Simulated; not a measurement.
# Series on amorphous polydimethylsiloxane (as short chains C32Si15O14H96), by density

How do energy, pressure, forces, levels, charges and cost follow the density?

Computed with an electronic-structure code: Kohn-Sham DFT, LDA, PAW (set soft_2). Every run is a single point, with the atoms held where the recipe put them (cutoff of the plane-wave runs 420 eV, fermi-dirac smearing of 0.05 eV).

First member: 3 polydimethylsiloxane chains of 14 units with methyl end groups placed at random, at 0.886 g/cm³; overlaps pushed apart, then 20 ps at 800 K with MMFF94 bonds, angles, torsions, charges and radii (Halgren, J. Comput. Chem. 17, 490 (1996)) in harmonic and 12-6 forms. Snapshot after 30 ps at 250 K and fixed volume.

Last member: 3 polydimethylsiloxane chains of 14 units with methyl end groups placed at random, at 1.18 g/cm³; overlaps pushed apart, then 20 ps at 800 K with MMFF94 bonds, angles, torsions, charges and radii (Halgren, J. Comput. Chem. 17, 490 (1996)) in harmonic and 12-6 forms. Snapshot after 30 ps at 250 K and fixed volume.

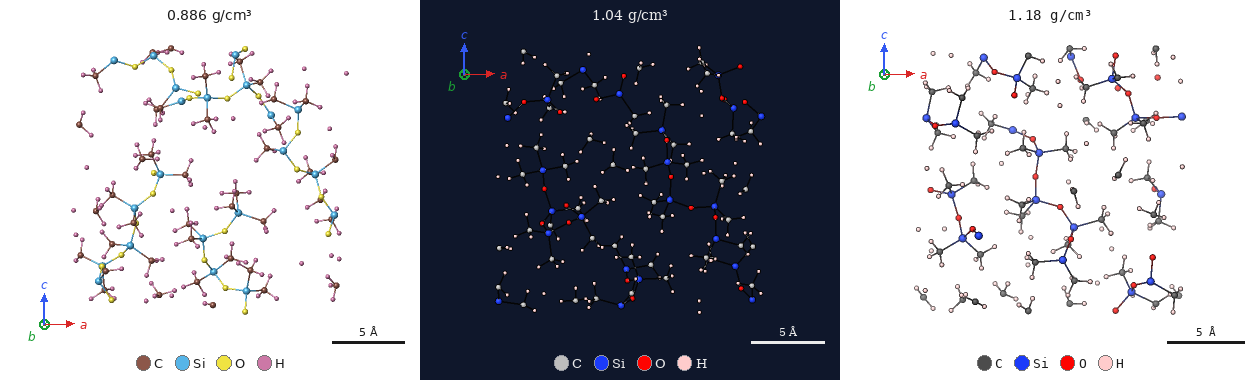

Three members of the series, labelled by density. Drawn is a slice 8 Å thick, seen along the normal of the ac plane. Bonds to atoms that aren't drawn are left out. Drawn is a slice 7 Å thick, seen along the normal of the ac plane.

The members:

| density (g/cm³) | reduced formula | atoms | valence electrons | k-mesh | basis | density (g/cm³) |
| --- | --- | --- | --- | --- | --- | --- |
| 0.886 | Si15H96C32O14 | 471 | 1104 | 1×1×1 | plane waves | 0.886 |
| 0.935 | Si15H96C32O14 | 471 | 1104 | 1×1×1 | plane waves | 0.935 |
| 0.984 | Si15H96C32O14 | 471 | 1104 | 1×1×1 | plane waves | 0.984 |
| 1.043 | Si15H96C32O14 | 471 | 1104 | 1×1×1 | plane waves | 1.04 |
| 1.102 | Si15H96C32O14 | 471 | 1104 | 1×1×1 | plane waves | 1.10 |
| 1.181 | Si15H96C32O14 | 471 | 1104 | 1×1×1 | plane waves | 1.18 |

Each cell is one sample from a classical run, so sample-to-sample scatter enters every column; pressures lack the kinetic term, and hold the strain of bonds inside molecules, whose lengths the classical model set.

The input of the first member, without its atom lines; other members have their own cell and atoms, and may differ in mesh, basis and outputs:

```yaml
crystal:
  lattice:
    - [18.50152, 0.0, 0.0]
    - [0.0, 18.50152, 0.0]
    - [0.0, 0.0, 18.50152]
  atoms:
    [... 471 lines ...]
kpoints:
  mp_grid: { grid: [1, 1, 1] }
hamiltonian:
  xc: lda
scf:
  occupations: { method: fermi_dirac, width: 0.05 }
output:
  forces: true
  stress: true
  populations: true
  dos:
    method: { smearing: { sigma: 0.08 } }
    de: 0.1
    projected: { site_lists: { C: [C], H: [H], O: [O], Si: [Si] } }
  eigenvalues: true
  write_density: true
  write_potential: true
  volumetric_format: npy
```

Results; charges are mean Löwdin charges in e:

| density (g/cm³) | energy less the first member's (meV/atom) | pressure (GPa) | r.m.s. force (eV/Å) | gap (eV) | q(C) | q(Si) | q(H) |
| --- | --- | --- | --- | --- | --- | --- | --- |
| 0.886 | 0.0 | 0.951 | 0.740 | 4.43 | -0.84 | +1.48 | +0.21 |
| 0.935 | 1.4 | 1.01 | 0.760 | 4.50 | -0.84 | +1.48 | +0.21 |
| 0.984 | 0.2 | 0.611 | 0.767 | 4.23 | -0.84 | +1.47 | +0.21 |
| 1.043 | -1.0 | 1.14 | 0.793 | 4.43 | -0.84 | +1.47 | +0.21 |
| 1.102 | -5.2 | 1.36 | 0.695 | 4.50 | -0.84 | +1.48 | +0.21 |
| 1.181 | -4.6 | 1.91 | 0.728 | 4.49 | -0.83 | +1.47 | +0.21 |

The gap is that between the highest filled and lowest empty Kohn-Sham level on the run's k-points, and local or semilocal functionals tend to put gaps under measured ones. Atoms aren't relaxed at this level, so pressure against density here is no equation of state. The projection misses up to 0.031 e an atom, so the charges add up to more than the cell's charge.

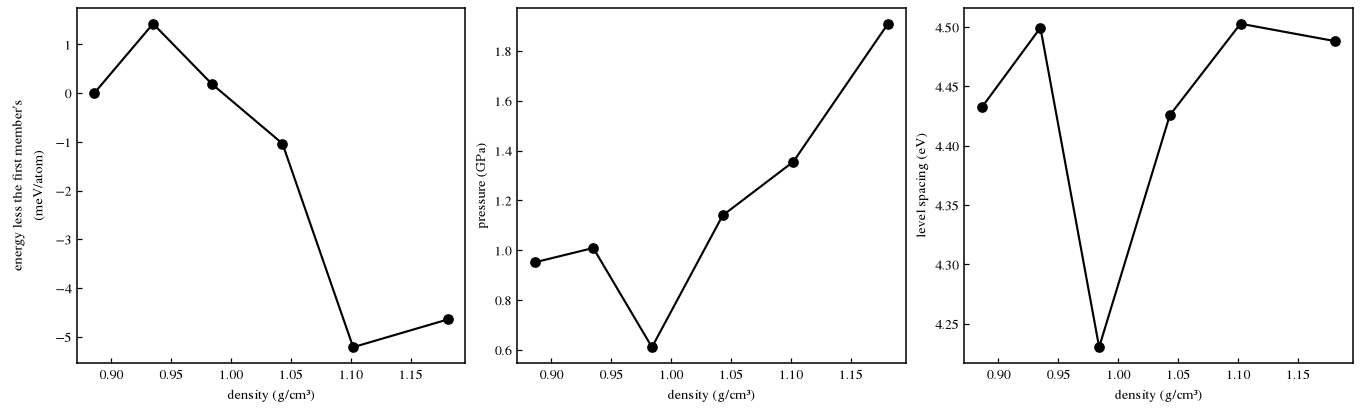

Results against density.

Cost on 8 threads of Intel Xeon Platinum 8259CL at 2.50GHz (Skylake/Cascade Lake), shared host:

| density (g/cm³) | atoms | basis | k-mesh | SCF cycles | time | host memory (GiB) |
| --- | --- | --- | --- | --- | --- | --- |
| 0.886 | 471 | plane waves | 1×1×1 | 11 | 3 min | 11 |
| 0.935 | 471 | plane waves | 1×1×1 | 11 | 2.6 min | 10 |
| 0.984 | 471 | plane waves | 1×1×1 | 11 | 2.3 min | 10 |
| 1.043 | 471 | plane waves | 1×1×1 | 11 | 2.2 min | 10.0 |
| 1.102 | 471 | plane waves | 1×1×1 | 11 | 2.2 min | 9.5 |
| 1.181 | 471 | plane waves | 1×1×1 | 11 | 2 min | 9.5 |

Times include the outputs that each run asked for, on hosts shared with other jobs.

**Reading.** The energy against the first member is lowest at 1.10 g/cm³ (-5.2 meV/atom) and highest at 0.935 g/cm³ (1.4 meV/atom); each member is a single configuration. The gap lies between 4.23 and 4.5 eV, with no steady trend; in single samples it varies with the configuration. The pressure is lowest at 0.984 g/cm³ (0.61 GPa) and highest at 1.18 g/cm³ (1.9 GPa), rising overall but not at every step.

Caveats: The network of contacts between molecules at the start is that of the classical potential that made the cell, and needn't be the one that DFT or experiment would give. The cells aren't relaxed by DFT, which could reorder their energies. The functional has no dispersion term, which matters between molecules.

[Logs are printed without paths, hosts, clocks, repeated set-up lines and the standing remarks that a program may print on its own settings, such as how far it seeks lower states.]

[Hosts, paths, dates, database ids (printed as entryN), source tags and the programs' standing remarks are cut or masked in the printed files.]

[The MMFF94 radii named for the starting cell were scaled by 0.96; in molecules described by MMFF94, hydrogen bound to N, O or S took a small fixed 12-6 site in their place.]
